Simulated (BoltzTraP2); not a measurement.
# BP: S against the chemical potential

BP (space group F4̄3m, No. 216), with a = 4.538 Å. Bands from Quantum ESPRESSO with LDA, interpolated and summed by BoltzTraP2 with a constant relaxation time.

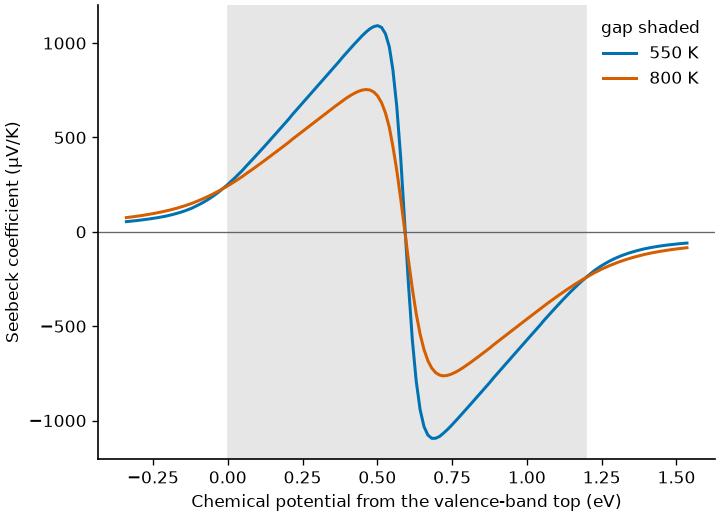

At 550 K S reaches 1092 µV/K on the hole side of the gap and −1094 µV/K on the electron side. It passes through zero at 0.59 eV, where the parts of holes and electrons cancel, close to the middle of the gap. The rule of Goldsmid and Sharp, E_g ≈ 2e|S|T at the largest |S|, gives 1.20 eV; the gap of these bands is 1.20 eV. LDA tends to make gaps too small, and the peaks with them.

Values given without a source come from calculations.

Measured cost of this study's runs, whether or not they are used above (LDA, BP, 2 atoms), on shared hosts:

| program | run | k-mesh | cutoff | dense mesh | hardware | wall time |
| --- | --- | --- | --- | --- | --- | --- |
| Quantum ESPRESSO's pw.x | SCF | 10×10×10 | 76 Ry | – | 8 MPI ranks of Arm Neoverse V1 | 2.7 s |
| Quantum ESPRESSO's pw.x | states at fixed density | 24×24×24 | 76 Ry | 24×24×24 | 8 MPI ranks of Arm Neoverse V1 | 17 s |
| BoltzTraP2 | BoltzTraP2 interpolation and integration | – | – | 24×24×24 | 8 threads of Arm Neoverse V1 | 12 s |

Each time is that of one step. Some steps read the files of earlier runs, which need not all be listed here.

[This study's Quantum ESPRESSO runs used version 7.5.]
